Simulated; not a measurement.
# Foreign atoms in CaO: formation energies and levels

Foreign atoms in CaO (Fm3̄m): C on an O site (C_O); I on an O site (I_O); Sb on an O site (Sb_O); Se on an O site (Se_O); Br on an O site (Br_O). All were run with r²SCAN. Each line is the lowest formation energy of one defect, its slope the charge, its dots the transition levels. Chemical potentials are those of the pure elements.

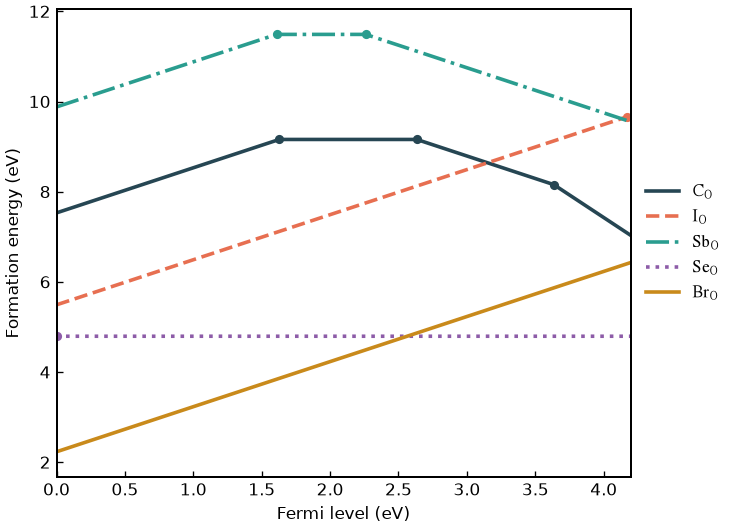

Br_O is a donor for every position of the Fermi level in the gap. I_O is a donor with its level in the gap, 0.02 eV below the conduction edge. C_O and Sb_O can act either way, depending on the Fermi level.

| defect | charge states | transition levels above the valence edge (eV) |
| --- | --- | --- |
| C_O | +1 to −2 | +1/0 at 1.63, 0/−1 at 2.63 and −1/−2 at 3.63 |
| I_O | +1 to 0 | +1/0 at 4.17 |
| Sb_O | +1 to −1 | +1/0 at 1.61 and 0/−1 at 2.26 |
| Se_O | +1 to 0 | +1/0 at 0.00 |
| Br_O | +1 to 0 | none, +1 throughout |

Charged states carry finite-size corrections of up to 0.66 eV. Levels within about 0.2 eV of a band edge can't be told from shallow ones in a cell of 54 atoms. The gap is 4.20 eV in r²SCAN, as a rule still less than the measured one. Compounds of the foreign elements can set lower chemical potentials, which raises each defect's energy by an amount of its own and leaves its levels alone; so compare slopes and levels rather than heights.

Unless a measurement is named, the values are calculated.

Wall times in the study that this comes from, which may hold more runs than are used here, on shared hosts:

| run | level | formula | atoms | charge | k-mesh | cutoff | hardware | runs | wall time |
| --- | --- | --- | --- | --- | --- | --- | --- | --- | --- |
| relaxation of atoms | r2SCAN | Ca27CO26; Ca27SeO26; Ca27BrO26 | 54 | -2 to +1 | 1×1×1 | 500 eV | 4 threads of Arm Neoverse V1 | 5 | 98 s to 3.8 min each |
| relaxation of atoms | r2SCAN, spin-polarised | Ca27CO26; Ca27SeO26; Ca27BrO26 | 54 | -1 to +1 | 1×1×1 | 500 eV | 4 threads of Arm Neoverse V1 | 8 | 2.9 to 12 min each |
| SCF and bands | r2SCAN | CaO | 2 | 0 | 3×3×3 to 6×6×6 | 500 eV | 4 threads of Arm Neoverse V1 | 6 | 1 to 1.4 s each |
| SCF, from a saved state | r2SCAN | Ca27CO26; Ca27SeO26; Ca27BrO26 | 54 | -2 to +1 | 2×2×2 | 500 eV | 4 threads of Arm Neoverse V1 | 11 | 1.7 to 2.4 min each |
| SCF and fields at the nuclei, from a saved state | r2SCAN, spin-polarised | Ca27CO26; Ca27SeO26; Ca27BrO26 | 54 | -1 to +1 | 2×2×2 | 500 eV | 4 threads of Arm Neoverse V1 | 8 | 4.1 to 6.1 min each |
| place-levels (post-processing) | r2SCAN | Ca27CO26; Ca27SeO26; Ca27BrO26 | 54 | 0 | – | – | 4 threads of Arm Neoverse V1 | 3 | 0.31 to 0.67 s each |
| relaxation of atoms | r2SCAN | Ca27IO26 | 54 | -1 to +1 | 1×1×1 | 500 eV | 4 threads of Intel Xeon Platinum 8259CL at 2.50GHz (Skylake/Cascade Lake) | 2 | 2.4 to 5.9 min each |
| relaxation of atoms | r2SCAN, spin-polarised | Ca27IO26 | 54 | -1 to 0 | 1×1×1 | 500 eV | 4 threads of Intel Xeon Platinum 8259CL at 2.50GHz (Skylake/Cascade Lake) | 2 | 5.6 to 10 min each |
| SCF and bands | r2SCAN | CaO | 2 | 0 | 3×3×3 to 6×6×6 | 500 eV | 4 threads of Intel Xeon Platinum 8259CL at 2.50GHz (Skylake/Cascade Lake) | 2 | 1.7 to 2.5 s each |
| SCF, from a saved state | r2SCAN | Ca27IO26 | 54 | -1 to +1 | 2×2×2 | 500 eV | 4 threads of Intel Xeon Platinum 8259CL at 2.50GHz (Skylake/Cascade Lake) | 2 | 2.1 to 2.2 min each |
| SCF, from a saved state | r2SCAN, spin-polarised | Ca27IO26 | 54 | 0 | 2×2×2 | 500 eV | 4 threads of Intel Xeon Platinum 8259CL at 2.50GHz (Skylake/Cascade Lake) | 3 | 5.3 to 6.8 min each |
| SCF and fields at the nuclei, from a saved state | r2SCAN, spin-polarised | Ca27IO26 | 54 | -1 to 0 | 2×2×2 | 500 eV | 4 threads of Intel Xeon Platinum 8259CL at 2.50GHz (Skylake/Cascade Lake) | 2 | 4.6 to 5.2 min each |
| place-levels (post-processing) | r2SCAN | Ca27IO26 | 54 | 0 | – | – | 4 threads of Intel Xeon Platinum 8259CL at 2.50GHz (Skylake/Cascade Lake) | 1 | 0.85 s |
| relaxation of atoms | r2SCAN | Ca27SbO26 | 54 | -1 to +1 | 1×1×1 | 500 eV | 4 threads of Arm Neoverse V2 | 2 | 1.9 to 4.6 min each |
| relaxation of atoms | r2SCAN, spin-polarised | Ca27SbO26 | 54 | 0 to +1 | 1×1×1 | 500 eV | 4 threads of Arm Neoverse V2 | 2 | 7.5 to 10 min each |
| SCF and bands | r2SCAN | CaO | 2 | 0 | 3×3×3 to 6×6×6 | 500 eV | 4 threads of Arm Neoverse V2 | 2 | 1.1 to 1.3 s each |
| SCF, from a saved state | r2SCAN | Ca27SbO26 | 54 | -1 to +1 | 2×2×2 | 500 eV | 4 threads of Arm Neoverse V2 | 2 | 97 s to 1.9 min each |
| SCF, from a saved state | r2SCAN, spin-polarised | Ca27SbO26 | 54 | 0 | 2×2×2 | 500 eV | 4 threads of Arm Neoverse V2 | 3 | 7.5 to 49 min each |
| SCF and fields at the nuclei, from a saved state | r2SCAN, spin-polarised | Ca27SbO26 | 54 | 0 to +1 | 2×2×2 | 500 eV | 4 threads of Arm Neoverse V2 | 2 | 4.6 to 5.4 min each |
| place-levels (post-processing) | r2SCAN | Ca27SbO26 | 54 | 0 | – | – | 4 threads of Arm Neoverse V2 | 1 | 0.43 s |
| SCF, from a saved state | r2SCAN, spin-polarised | Ca27BrO26 | 54 | 0 | 2×2×2 | 500 eV | 4 threads of Arm Neoverse V1 | 3 | 4.2 to 5.5 min each |

Each time is that of one step. Some steps read the files of earlier runs, which need not all be listed here.
